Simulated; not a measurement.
# How the atoms of NbB₂ vibrate

NbB₂, hexagonal, space group P6/mmm (No. 191). Drawn are three of the zone-centre modes. The arrows give direction and relative size of each atom's displacement. Modes computed with PBEsol by linear response, at the computed lattice constants.

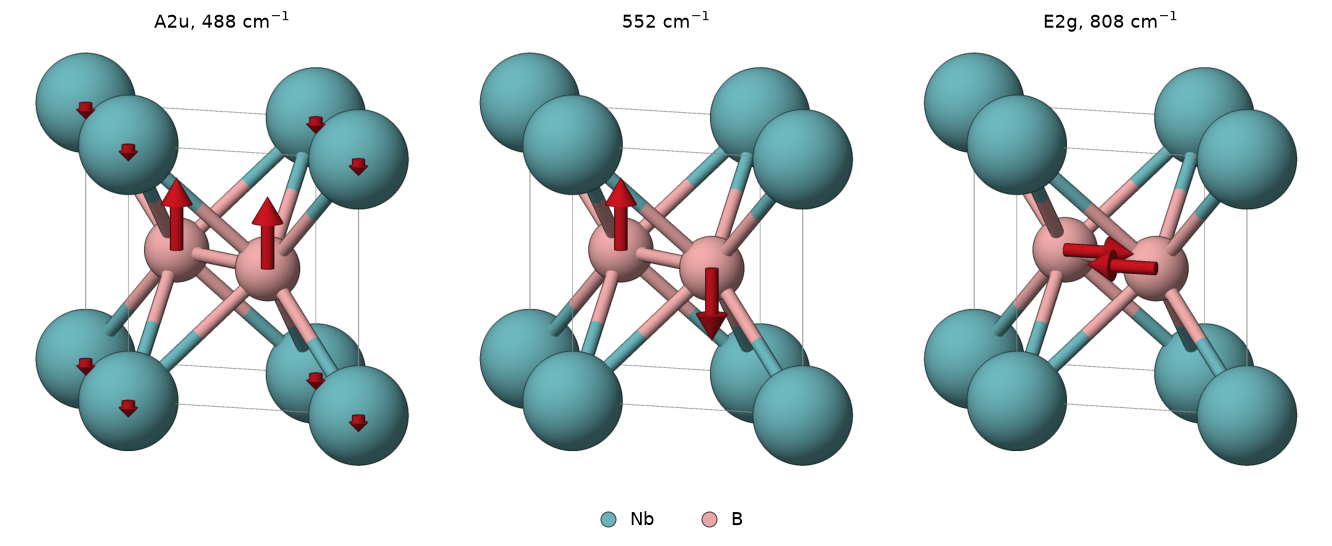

- The A2u mode at 488 cm⁻¹: B has 81 % of the kinetic energy.
- The mode at 552 cm⁻¹: the Nb atom stays at rest and the B atoms move.
- The E2g mode at 808 cm⁻¹ is twofold, so the motion can also point elsewhere; in it the Nb atom stays at rest and the B atoms move.

The run (DFPT phonons, PBEsol, NbB2, 3 atoms, k-mesh 18×18×16, cutoff 420 eV) took 18 s on 8 threads of Intel Xeon Platinum 8259CL at 2.50GHz (Skylake/Cascade Lake), shared host.
